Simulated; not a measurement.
# Be₂C: why a crystal expands when it is heated

Be₂C, cubic, space group Fm3̄m (No. 225). Phonons at six volumes (PBE) give the vibrational free energy that is added to the static energy. Triangles mark the minima; the curves are shifted so that they don't overlap.

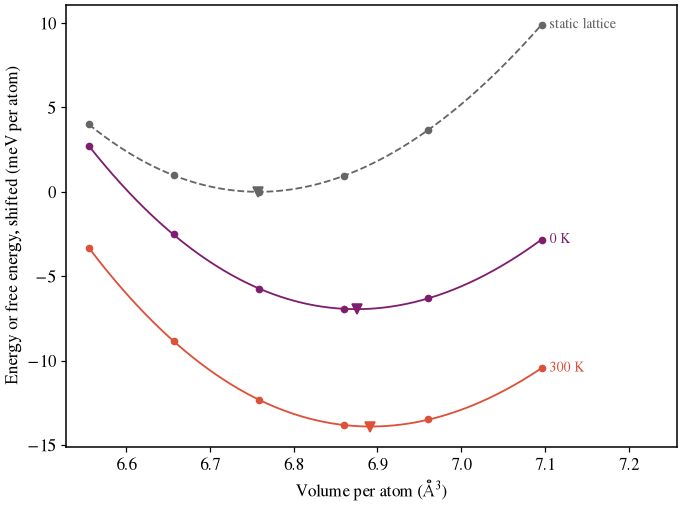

Zero-point vibrations alone move the best volume from 6.76 to 6.88 Å³ per atom, by 1.74 %. At 300 K the minimum lies at 6.89 Å³, 0.2 % above that at 0 K. Where phonons soften on expansion, a larger volume gains entropy, and with temperature that outweighs the elastic cost.

Values given without a source come from calculations.

The run (DFPT phonons, PBE, Be2C, 3 atoms, k-mesh 12×12×12, cutoff 420 eV, q-mesh 4×4×4) took 61 s on 4 threads of Arm Neoverse V1, shared host.
